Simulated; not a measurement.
# Geometry relaxation, with input and output: Ti

The run: geometry relaxation of Ti (1 atom in the cell). Method and program: DFT LDA, scalar-relativistic, plane waves, PAW, no spin polarisation.

The structure derives from an entry of the Crystallography Open Database. It belongs to a series of runs on one base structure; here: relaxed at 22 GPa.

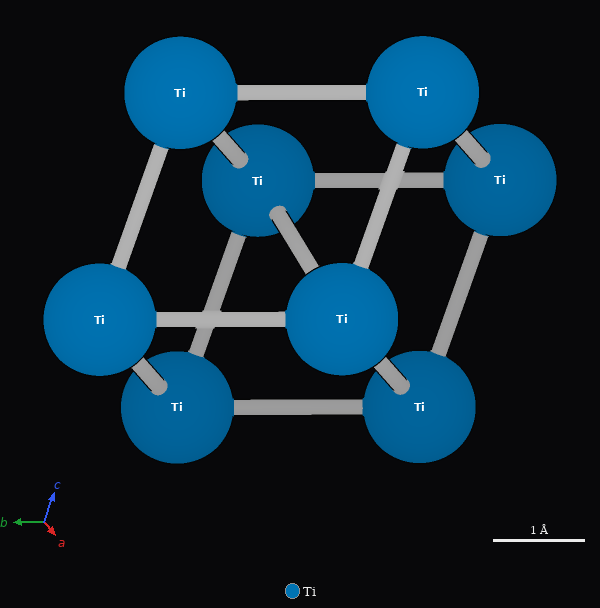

*The structure as given in the input (ball-and-stick view of the cell of the calculation, seen at an oblique angle).*

**Input file**
```yaml
crystal:
  lattice:
    - [-1.544003143, 1.544003143, 1.544003143]
    - [1.544003143, -1.544003143, 1.544003143]
    - [1.544003143, 1.544003143, -1.544003143]
  atoms:
    - { symbol: Ti, position: [0.0, 0.0, 0.0] }
basis:
  ecutwfc: 420
kpoints:
  mp_grid: { grid: [20, 20, 20] }
hamiltonian:
  xc: lda
scf:
  occupations: { method: fermi_dirac, width: 0.15 }
output:
  forces: true
  stress: true
  eigenvalues: true
relax:
  adjacent_minimum: "off"
  f_tol: 0.001
  max_steps: 60
  cell: { stress_tol: 0.02, p_target: 22.0 }
```

Run as:
```bash
dft run input.yaml --threads 1 --pin off --max-ram 3072MiB --backend cpu --events-out ev --progress --plain --runs-dir out
```

**What the program printed**
```
Engine: dft, x86_64-unknown-linux-gnu
Pseudopotentials: kind: paw
Pseudopotential: Ti, paw, valence charge 12, recommended cutoff 420 eV (normal), Ti.paw
Functional definition: SPW92
  exchange = slater_x
  correlation = pw_c
Crystal: 1 atoms, lattice volume = 14.723 Å³
Basis set: ecut = 420 eV, 321 PW (Γ)
Bands: 10, of which v1, the nominal top of the filled ones, is band 6 counted from 1 (5 counted from 0)
Symmetry: 48 space group operations
Space group: Im-3m (ITA 229), of the structure as read, at distance tolerance 2.5e-5 Å
k-points: 256 of 8000
Non-local potential: Ti, projectors of the file, l = 0: 3, l = 1: 2, l = 2: 3, l = 3: 1
PAW form: soft (Blöchl's): semilocal exchange-correlation on the pseudo side does not see the compensation charge
PAW frozen core: Ti, regenerated for the run's functional, and the local potential with it (the file was generated under x = pbe(κ = 0.804, μ = 0.2195149727645171), c = pbe(β = 0.06672455060314922))
PAW one-centre angular grid: Ti, 590 points (default); XC on 64 Gauss nodes
Initial density: superposition of atomic densities (neutral atoms: chi_scale 0, normalization atom), corrected by the library's trained network
Initial wavefunctions: pseudopotential atomic-orbital guess
Functional: x = slater, c = lda
SCF iter   1: F=—  HF=-2450.247393 eV  |F-HF|=—  |Δ(HF+E_count)|=         —  Δρ=5.40e-3  dr2=1.75e-3  ethr=1.77e-3  ⟨swp⟩=4.6  Hψ=13449  notcnv=0
preconditioner: auto → none  [metal: Δε(μ)=0.008 eV  Ē_g=4.844 eV  σ=0.150 eV  W_gap=0.01  n_scr=0 (ndim 8)  ℏωp=19.4 eV  f_vac=0.000  D(μ)=1.83/eV (n_scr^D=18)]
SCF iter   2: F=—  HF=-2450.247063 eV  |F-HF|=—  |Δ(HF+E_count)|=   3.30e-4  Δρ=2.44e-3  dr2=3.90e-4  ethr=1.46e-5  ⟨swp⟩=1.0  Hψ=4608  notcnv=0
SCF iter   3: F=—  HF=-2450.247067 eV  |F-HF|=—  |Δ(HF+E_count)|=   3.27e-6  Δρ=5.95e-4  dr2=3.96e-5  ethr=3.25e-6  ⟨swp⟩=1.7  Hψ=2822  notcnv=0
SCF iter   4: F=—  HF=-2450.247052 eV  |F-HF|=—  |Δ(HF+E_count)|=   1.49e-5  Δρ=6.28e-5  dr2=1.10e-7  ethr=3.30e-7  ⟨swp⟩=2.4  Hψ=4090  notcnv=0
iter 5 did not close the SCF: its close was put off for the readings that it lacked (scf_convergence_deferred on its scf_iter line)
SCF iter   5: F=-2450.247052 eV  HF=-2450.247052 eV  |F-HF|=4.37e-9  |Δ(HF+E_count)|=   3.03e-9  Δρ=7.02e-6  dr2=6.56e-9  ethr=9.20e-10  ⟨swp⟩=2.0  Hψ=4123  notcnv=0
SCF iter   6: F=-2450.247052 eV  HF=-2450.247052 eV  |F-HF|=4.09e-12  |Δ(HF+E_count)|=   2.03e-9  Δρ=4.97e-7  dr2=7.35e-12  ethr=5.47e-11  ⟨swp⟩=2.0  Hψ=7742  notcnv=0
SCF 1 converged in 6 iterations: F = -2450.247052 eV  dr2 = 7.35e-12
  greatest PAW one-centre occupation: 0.999 electrons in one spin orbital (limit 2), on the Ti atom at site 0 (counted from 0), in its partial waves of l = 0
relax step   1: F+E_penalty+E_count = -2450.24705177 eV  Δ(F+E_penalty+E_count) = +0.000e0 eV  max|allowed force component| = 0.000e0 eV/Å  Δτ_max = 0.0000 Å  P = +11.000 GPa  Ω = 14.723 Å³  (6 SCF iters, dr2 threshold 1.00e-7 eV, accepted)
Crystal: 1 atoms, lattice volume = 13.370 Å³
Basis set: ecut = 420 eV, 249 PW (Γ)
Initial density: handed on by an earlier stage of this run
Initial wavefunctions: those handed on with the density
iter 1 solved again at ethr=8.29e-7 eV; its pass at ethr=3.10e-3 eV (dr2=9.95e-5 eV) is discarded
SCF iter   1: F=—  HF=-2450.087086 eV  |F-HF|=—  |Δ(HF+E_count)|=         —  Δρ=1.58e-3  dr2=9.83e-5  ethr=8.29e-7  ⟨swp⟩=1.3  Hψ=18328  notcnv=0
preconditioner: auto → none  [metal: Δε(μ)=0.027 eV  Ē_g=5.326 eV  σ=0.150 eV  W_gap=0.04  n_scr=0 (ndim 8)  ℏωp=20.3 eV  f_vac=0.000  D(μ)=1.57/eV (n_scr^D=18)]
SCF iter   2: F=—  HF=-2450.087883 eV  |F-HF|=—  |Δ(HF+E_count)|=   7.97e-4  Δρ=9.98e-4  dr2=4.53e-5  ethr=8.20e-7  ⟨swp⟩=2.0  Hψ=4270  notcnv=0
SCF iter   3: F=—  HF=-2450.088238 eV  |F-HF|=—  |Δ(HF+E_count)|=   3.55e-4  Δρ=8.28e-4  dr2=7.36e-5  ethr=3.77e-7  ⟨swp⟩=2.0  Hψ=4297  notcnv=0
SCF iter   4: F=—  HF=-2450.088205 eV  |F-HF|=—  |Δ(HF+E_count)|=   3.27e-5  Δρ=4.74e-5  dr2=2.10e-7  ethr=3.77e-7  ⟨swp⟩=2.1  Hψ=4281  notcnv=0
SCF iter   5: F=-2450.088205 eV  HF=-2450.088205 eV  |F-HF|=3.76e-10  |Δ(HF+E_count)|=   1.82e-7  Δρ=2.33e-6  dr2=2.04e-10  ethr=8.33e-10  ⟨swp⟩=4.7  Hψ=11097  notcnv=0
SCF 2 converged in 5 iterations: F = -2450.088205 eV  dr2 = 2.04e-10
relax step   2: F+E_penalty+E_count = -2450.08820494 eV  Δ(F+E_penalty+E_count) = +1.588e-1 eV  max|allowed force component| = 0.000e0 eV/Å  Δτ_max = 0.0000 Å  P = +27.668 GPa  Ω = 13.370 Å³  energy of the carried Pulay correction = +3.759e-4 eV  (5 SCF iters, dr2 threshold 1.00e-7 eV, accepted)
Crystal: 1 atoms, lattice volume = 13.801 Å³
iter 1 solved again at ethr=9.46e-8 eV; its pass at ethr=3.10e-3 eV (dr2=1.14e-5 eV) is discarded
SCF iter   1: F=—  HF=-2450.154267 eV  |F-HF|=—  |Δ(HF+E_count)|=         —  Δρ=5.40e-4  dr2=8.91e-6  ethr=9.46e-8  ⟨swp⟩=2.0  Hψ=17836  notcnv=0
preconditioner: auto → none  [metal: Δε(μ)=0.013 eV  Ē_g=5.156 eV  σ=0.150 eV  W_gap=0.02  n_scr=0 (ndim 8)  ℏωp=20.0 eV  f_vac=0.000  D(μ)=1.65/eV (n_scr^D=18)]
SCF iter   2: F=—  HF=-2450.154368 eV  |F-HF|=—  |Δ(HF+E_count)|=   1.00e-4  Δρ=3.20e-4  dr2=4.70e-6  ethr=7.43e-8  ⟨swp⟩=2.3  Hψ=3894  notcnv=0
SCF iter   3: F=—  HF=-2450.154408 eV  |F-HF|=—  |Δ(HF+E_count)|=   4.07e-5  Δρ=2.08e-4  dr2=4.78e-6  ethr=3.91e-8  ⟨swp⟩=2.0  Hψ=4298  notcnv=0
SCF iter   4: F=-2450.154406 eV  HF=-2450.154406 eV  |F-HF|=2.59e-8  |Δ(HF+E_count)|=   2.01e-6  Δρ=1.55e-5  dr2=2.56e-8  ethr=8.33e-10  ⟨swp⟩=3.6  Hψ=12534  notcnv=0
SCF 3 converged in 4 iterations: F = -2450.154406 eV  dr2 = 2.56e-8
relax step   3: F+E_penalty+E_count = -2450.15440632 eV  Δ(F+E_penalty+E_count) = -6.620e-2 eV  max|allowed force component| = 0.000e0 eV/Å  Δτ_max = 0.0000 Å  P = +21.705 GPa  Ω = 13.801 Å³  energy of the carried Pulay correction = +2.522e-4 eV  (4 SCF iters, dr2 threshold 1.00e-7 eV, accepted)
Crystal: 1 atoms, lattice volume = 13.779 Å³
iter 1 solved again at ethr=4.46e-10 eV; its pass at ethr=3.10e-3 eV (dr2=5.35e-8 eV) is discarded
SCF iter   1: F=—  HF=-2450.151415 eV  |F-HF|=—  |Δ(HF+E_count)|=         —  Δρ=3.69e-5  dr2=7.69e-8  ethr=4.46e-10  ⟨swp⟩=2.0  Hψ=16651  notcnv=0
preconditioner: auto → none  [metal: Δε(μ)=0.012 eV  Ē_g=5.166 eV  σ=0.150 eV  W_gap=0.02  n_scr=0 (ndim 8)  ℏωp=20.0 eV  f_vac=0.000  D(μ)=1.65/eV (n_scr^D=18)]
SCF iter   2: F=-2450.151415 eV  HF=-2450.151415 eV  |F-HF|=8.78e-8  |Δ(HF+E_count)|=   2.11e-7  Δρ=2.01e-5  dr2=1.59e-8  ethr=4.46e-10  ⟨swp⟩=2.0  Hψ=9404  notcnv=0
SCF 4 converged in 2 iterations: F = -2450.151415 eV  dr2 = 1.59e-8
relax step   4: F+E_penalty+E_count = -2450.15141493 eV  Δ(F+E_penalty+E_count) = +2.991e-3 eV  max|allowed force component| = 0.000e0 eV/Å  Δτ_max = 0.0000 Å  P = +21.995 GPa  Ω = 13.779 Å³  energy of the carried Pulay correction = +2.584e-4 eV  (2 SCF iters, dr2 threshold 1.00e-7 eV, accepted)
Initial wavefunctions: pseudopotential atomic-orbital guess (no wavefunctions were taken with the density)
iter 1 solved again at ethr=3.32e-10 eV; its pass at ethr=3.10e-3 eV (dr2=3.99e-8 eV) is discarded
SCF iter   1: F=—  HF=-2450.151237 eV  |F-HF|=—  |Δ(HF+E_count)|=         —  Δρ=5.85e-5  dr2=8.79e-8  ethr=3.32e-10  ⟨swp⟩=3.0  Hψ=21045  notcnv=0
preconditioner: auto → none  [metal: Δε(μ)=0.012 eV  Ē_g=5.165 eV  σ=0.150 eV  W_gap=0.02  n_scr=0 (ndim 8)  ℏωp=20.0 eV  f_vac=0.000  D(μ)=1.65/eV (n_scr^D=18)]
SCF iter   2: F=—  HF=-2450.151237 eV  |F-HF|=—  |Δ(HF+E_count)|=   3.95e-7  Δρ=3.26e-5  dr2=3.91e-8  ethr=3.32e-10  ⟨swp⟩=2.1  Hψ=3995  notcnv=0
SCF iter   3: F=—  HF=-2450.151237 eV  |F-HF|=—  |Δ(HF+E_count)|=   1.42e-7  Δρ=9.77e-6  dr2=1.08e-8  ethr=3.25e-10  ⟨swp⟩=3.0  Hψ=4452  notcnv=0
SCF iter   4: F=—  HF=-2450.151237 eV  |F-HF|=—  |Δ(HF+E_count)|=   4.24e-9  Δρ=2.94e-7  dr2=2.71e-12  ethr=9.00e-11  ⟨swp⟩=2.2  Hψ=3976  notcnv=0
SCF iter   5: F=-2450.151237 eV  HF=-2450.151237 eV  |F-HF|=4.55e-13  |Δ(HF+E_count)|=  4.55e-12  Δρ=5.43e-8  dr2=8.03e-14  ethr=1.00e-12  ⟨swp⟩=4.1  Hψ=8564  notcnv=0
SCF 5 converged in 5 iterations: F = -2450.151237 eV  dr2 = 8.03e-14
relax step   5: F+E_penalty+E_count = -2450.15123748 eV  Δ(F+E_penalty+E_count) = +1.775e-4 eV  max|allowed force component| = 0.000e0 eV/Å  Δτ_max = 0.0000 Å  P = +21.971 GPa  Ω = 13.779 Å³  stress off target by 2.88e-2 GPa  SCF on the basis re-selected at this cell (its energy is not comparable with the rows above)  (5 SCF iters)
basis re-selected at this cell: Δ(F+E_penalty+E_count) = +1.775e-4 eV, ΔP = -0.023 GPa vs the last step (what re-selecting the basis moved, of the pressure what is left beyond the Pulay correction that the steps carried, after the strain that the cell walked since its last selection, with what the two solves' SCF thresholds leave and, on support functions, any second-order correction that the steps lacked; it is no measure of the basis error at this ecutwfc). This SCF's stress stands 2.88e-2 GPa from its target on what of the cell is left free (relax.cell.stress_tol is 2.00e-2 GPa) and its largest allowed force component is 0.00e0 eV/Å (relax.f_tol is 1.00e-3 eV/Å): not within both, so this SCF does not close the relaxation
Crystal: 1 atoms, lattice volume = 13.777 Å³
iter 1 solved again at ethr=3.30e-12 eV; its pass at ethr=3.10e-3 eV (dr2=3.96e-10 eV) is discarded
SCF iter   1: F=—  HF=-2450.150938 eV  |F-HF|=—  |Δ(HF+E_count)|=         —  Δρ=2.67e-6  dr2=2.33e-10  ethr=3.30e-12  ⟨swp⟩=2.0  Hψ=16677  notcnv=0
preconditioner: auto → none  [metal: Δε(μ)=0.011 eV  Ē_g=5.166 eV  σ=0.150 eV  W_gap=0.02  n_scr=0 (ndim 8)  ℏωp=20.0 eV  f_vac=0.000  D(μ)=1.65/eV (n_scr^D=18)]
SCF iter   2: F=-2450.150938 eV  HF=-2450.150938 eV  |F-HF|=8.47e-10  |Δ(HF+E_count)|=   2.28e-9  Δρ=1.62e-6  dr2=1.19e-10  ethr=1.94e-12  ⟨swp⟩=1.5  Hψ=8082  notcnv=0
SCF 6 converged in 2 iterations: F = -2450.150938 eV  dr2 = 1.19e-10
relax step   6: F+E_penalty+E_count = -2450.15093809 eV  Δ(F+E_penalty+E_count) = +2.994e-4 eV  max|allowed force component| = 0.000e0 eV/Å  Δτ_max = 0.0000 Å  P = +22.000 GPa  Ω = 13.777 Å³  energy of the carried Pulay correction = +6.558e-7 eV  (2 SCF iters, dr2 threshold 2.08e-9 eV, accepted)
iter 1 solved again at ethr=2.60e-10 eV; its pass at ethr=3.10e-3 eV (dr2=3.12e-8 eV) is discarded
SCF iter   1: F=—  HF=-2450.150936 eV  |F-HF|=—  |Δ(HF+E_count)|=         —  Δρ=1.71e-6  dr2=1.37e-10  ethr=2.60e-10  ⟨swp⟩=3.0  Hψ=21058  notcnv=0
SCF iter   2: F=—  HF=-2450.150936 eV  |F-HF|=—  |Δ(HF+E_count)|=  8.51e-10  Δρ=8.26e-7  dr2=3.25e-11  ethr=1.14e-12  ⟨swp⟩=1.9  Hψ=3087  notcnv=0
SCF iter   3: F=-2450.150936 eV  HF=-2450.150936 eV  |F-HF|=9.09e-13  |Δ(HF+E_count)|=  3.10e-10  Δρ=8.93e-8  dr2=9.56e-13  ethr=1.00e-12  ⟨swp⟩=3.2  Hψ=9927  notcnv=0
SCF 7 converged in 3 iterations: F = -2450.150936 eV  dr2 = 9.56e-13
relax step   7: F+E_penalty+E_count = -2450.15093618 eV  Δ(F+E_penalty+E_count) = +1.911e-6 eV  max|allowed force component| = 0.000e0 eV/Å  Δτ_max = 0.0000 Å  P = +22.000 GPa  Ω = 13.777 Å³  stress off target by 1.20e-4 GPa  SCF on the basis re-selected at this cell (its energy is not comparable with the rows above)  (3 SCF iters)
```

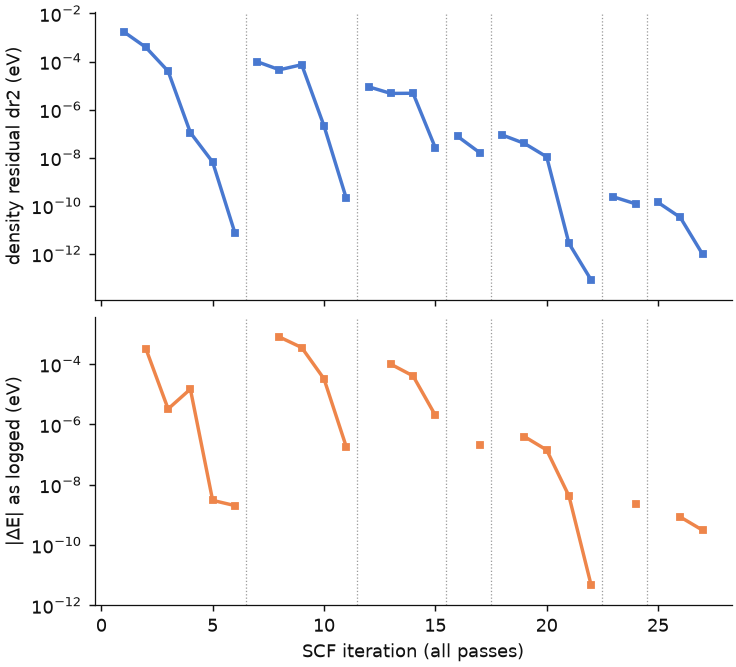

*Convergence of the self-consistent field: density residual dr2 and size of the energy change against the SCF iteration. The dotted lines part the SCF passes of the relaxation: geometry steps, rejected trials and re-solves on a re-selected basis.*

The 7 passes take 2 to 6 iterations each, 27 in all.

```
basis re-selected at this cell: Δ(F+E_penalty+E_count) = +1.911e-6 eV, ΔP = -0.000 GPa vs the last step (what re-selecting the basis moved, of the pressure what is left beyond the Pulay correction that the steps carried, after the strain that the cell walked since its last selection, with what the two solves' SCF thresholds leave and, on support functions, any second-order correction that the steps lacked; it is no measure of the basis error at this ecutwfc). This SCF's stress stands 1.20e-4 GPa from its target on what of the cell is left free (relax.cell.stress_tol is 2.00e-2 GPa) and its largest allowed force component is 0.00e0 eV/Å (relax.f_tol is 1.00e-3 eV/Å): within both
SCF converged after 3 iterations
Free energy (F): -2450.150936 eV
Harris-Foulkes:  -2450.150936 eV  (|F-HF|=9.09e-13)
Internal energy: -2450.028587 eV  (E = F + TS)
E sigma→0 (E₀):  -2450.089761 eV
Entropy (-TS):   -0.122350 eV (-122.350 meV/atom)
Fermi energy:    16.778134 eV
--- Per-component energies (eV) ---
  E_band       = -106.790058
  E_kinetic    = 279.497158
  E_local      = -688.538429  (includes V_loc(G=0)·N_el)
  E_nonlocal   = 13.500143
  E_hartree    = 293.609010
  E_xc         = -98.660997
  E_vxc        = -124.269335  (∫ρ·V_xc dr)
  E_paw        = -1000.555430  (= ΣΔE_a)
  E_vpaw       = -174.197683  (= ΣTr[D̂ρ^β])
  E_aug_tail   = 0.000102  (compensation charges beyond the density's cutoff)
  E_ewald      = -1249.206093
  E_core_change = 0.325950  (= ΣΔE_core)
  E_smearing   = -0.122350  (= −TS)
  E_closure    = 0.000000  (closes the sum)
  Σ components = -2450.150936   (vs F -2450.150936, Δ=0.00e0)
--- Forces (eV/Å), atoms counted from 1 ---
  atom   1  Ti     0.00000000    -0.00000000     0.00000000
  max |Σ_I F_I| component: 1.64e-31 eV/Å
--- Stress (GPa, compression-positive) ---
       21.999880       0.000000       0.000000
       -0.000000      21.999880       0.000000
       -0.000000       0.000000      21.999880
  P = ⅓ Tr σ = 21.9999 GPa (219.999 kbar)
--- Band table (eV; the first three rows and the last of 256) ---
  k-point 0: bands = ["-38.7577", "-14.5116", "-14.5116", "-14.5116", "10.6118", "17.9123", "17.9123", "17.9123", "20.2629", "20.2629"]
  k-point 1: bands = ["-38.7495", "-14.5490", "-14.5224", "-14.5121", "10.7197", "17.8569", "17.8987", "17.9981", "20.1924", "20.2656"]
  k-point 2: bands = ["-38.7257", "-14.6565", "-14.5537", "-14.5133", "11.0338", "17.6997", "17.8415", "18.2514", "20.0252", "20.2758"]
  k-point 255: bands = ["-38.1860", "-15.4538", "-15.4538", "-15.4538", "13.7463", "13.7463", "21.9570", "21.9570", "21.9570", "27.3197"]
--- Relaxed structure (5 steps of the walk, 5 accepted, 2 SCFs on fresh bases) ---
  F+E_penalty+E_count = -2450.15093618 eV   max|allowed force component| = 0.000e0 eV/Å   (the final SCF, on the basis selected at the relaxed cell)
  cell:  # Å, volume = 13.7769 Å³
    - [-1.5101848954230497, 1.5101848954230497, 1.5101848954230497]
    - [1.5101848954230497, -1.5101848954230497, 1.5101848954230497]
    - [1.5101848954230497, 1.5101848954230497, -1.5101848954230497]
  atoms:
    - { symbol: Ti, position: [0.0, 0.0, 0.0] }
```

**Trajectory as extended XYZ (Å, eV, eV/Å), 7 frames, from step=1 to step=7**
```
1
Lattice="-1.5440 1.5440 1.5440 1.5440 -1.5440 1.5440 1.5440 1.5440 -1.5440" Properties=species:S:1:pos:R:3:forces:R:3 step=1 energy=-2450.24705 pressure_GPa=11.00
Ti    0.0000    0.0000    0.0000    0.0000   0.0000   0.0000
1
Lattice="-1.4952 1.4952 1.4952 1.4952 -1.4952 1.4952 1.4952 1.4952 -1.4952" Properties=species:S:1:pos:R:3:forces:R:3 step=2 energy=-2450.08821 pressure_GPa=27.67
Ti    0.0000    0.0000    0.0000    0.0000   0.0000   0.0000
1
Lattice="-1.5111 1.5111 1.5111 1.5111 -1.5111 1.5111 1.5111 1.5111 -1.5111" Properties=species:S:1:pos:R:3:forces:R:3 step=3 energy=-2450.15441 pressure_GPa=21.71
Ti    0.0000    0.0000    0.0000    0.0000   0.0000   0.0000
1
Lattice="-1.5103 1.5103 1.5103 1.5103 -1.5103 1.5103 1.5103 1.5103 -1.5103" Properties=species:S:1:pos:R:3:forces:R:3 step=4 energy=-2450.15141 pressure_GPa=21.99
Ti    0.0000    0.0000    0.0000    0.0000   0.0000   0.0000
1
Lattice="-1.5103 1.5103 1.5103 1.5103 -1.5103 1.5103 1.5103 1.5103 -1.5103" Properties=species:S:1:pos:R:3:forces:R:3 step=5 energy=-2450.15124 pressure_GPa=21.97
Ti    0.0000    0.0000    0.0000    0.0000   0.0000   0.0000
1
Lattice="-1.5102 1.5102 1.5102 1.5102 -1.5102 1.5102 1.5102 1.5102 -1.5102" Properties=species:S:1:pos:R:3:forces:R:3 step=6 energy=-2450.15094 pressure_GPa=22.00
Ti    0.0000    0.0000    0.0000    0.0000   0.0000   0.0000
1
Lattice="-1.5102 1.5102 1.5102 1.5102 -1.5102 1.5102 1.5102 1.5102 -1.5102" Properties=species:S:1:pos:R:3:forces:R:3 step=7 energy=-2450.15094 pressure_GPa=22.00
Ti    0.0000    0.0000    0.0000    0.0000   0.0000   0.0000
```

**Summary**

| quantity | value |
| --- | --- |
| outcome | converged |
| space group (tolerance 0.01 Å) | Im-3m (229) |
| electrons treated | 12 |
| free energy | −2450.1509 eV |
| Fermi energy | 16.778 eV |
| gap on the k-point mesh | none (metallic) |
| pressure | 22.00 GPa |
| final volume | 13.78 Å³ |
| largest force (length of the vector) at the end | under 0.001 eV/Å |
| final cell | a = 2.616 Å, b = 2.616 Å, c = 2.616 Å, α = 109.47°, β = 109.47°, γ = 109.47° |
| hardware | 1 thread of AMD EPYC (Zen 5), 64 GiB of memory available, shared host |
| wall time | 6.3 s |
| peak memory | 0.4 GiB |

**Notes**

Results for this metal are sensitive to the k-point mesh. The cell was relaxed to the target pressure of the input; what is minimised is then the enthalpy E + pV.
